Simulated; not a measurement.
# Atoms in YB₂

YB₂ (space group P6/mmm, No. 191), with a = 3.273 Å and c = 3.824 Å. Cell and atoms were relaxed with PBEsol.

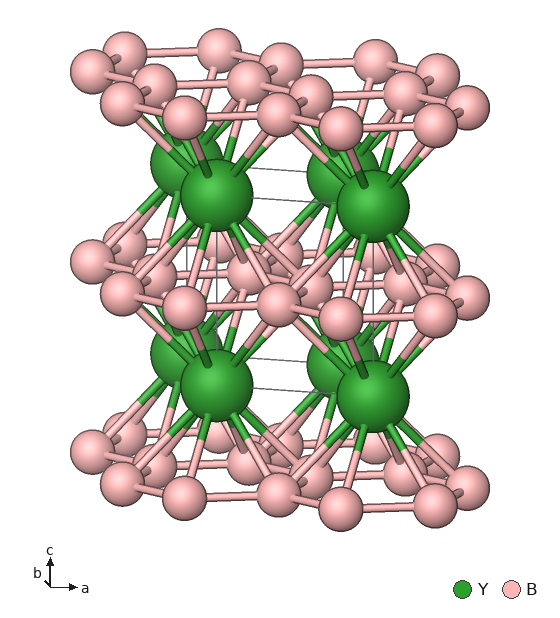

Atoms beyond the cell are drawn where they complete the neighbours of those inside.

**How many B atoms surround each Y, and how far away?** Twelve B, 2.69 Å away.

**And seen from B: to which atoms is it bound?** To three B and six Y.

The run says nothing on whether this crystal structure is the stable one.

Measured cost: 8.7 s on 4 threads of Arm Neoverse N1, shared host (cell relaxation, PBEsol, YB2, 3 atoms, k-mesh 13×13×10, cutoff 420 eV).
